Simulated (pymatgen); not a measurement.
# Diffraction lines of KCoF₃

KCoF₃ is cubic, space group Pm3̄m (No. 221). What is shown is a simulation from the crystal structure: Cu Kα₁ radiation (1.5406 Å), from 0° to 80°, kinematic theory, B factors of 1.1 to 1.5 Å². Lines under 1 % of the strongest are left out. Each line is drawn as a peak 0.32° wide.

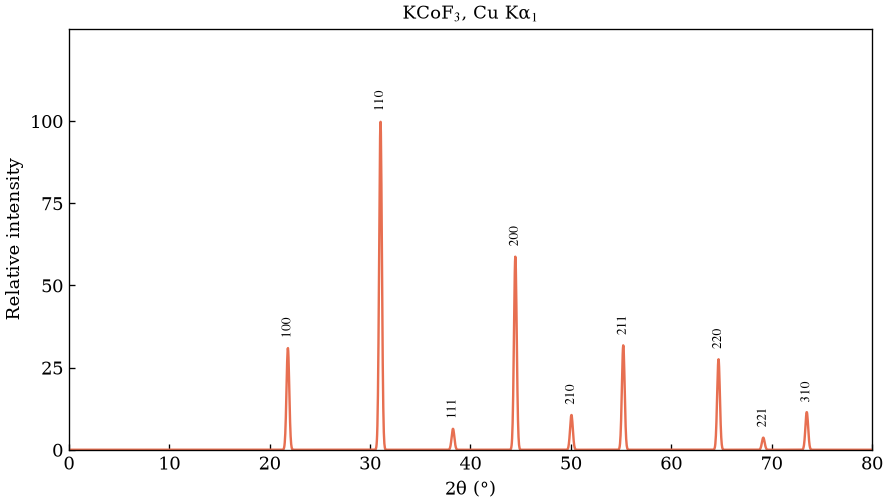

## Exercises

1. Where would the line at 21.81° stand with Cr Kα radiation (2.291 Å)?
2. How many lines reach a fifth of the strongest?
3. What d belongs to the highest line, at 2θ = 31.04°?
4. The line at 21.81° is (100). How long is the edge of the cubic cell?

## Answers

1. The spacing stays at 4.071 Å, so sin θ = 2.291 / (2 × 4.071) = 0.2814 and 2θ = 32.7°.
2. Five: at 21.8°, 31.0°, 44.5°, 55.2° and 64.7°.
3. d = λ / (2 sin θ) = 1.5406 / (2 × sin 15.520°) = 2.879 Å; the planes are (110).
4. a = d√1 = 4.071 × 1.000 = 4.07 Å.

The run (pymatgen, X-ray powder pattern, KCoF3) took 1.5 s on 1 thread of Arm Neoverse V1, shared host.
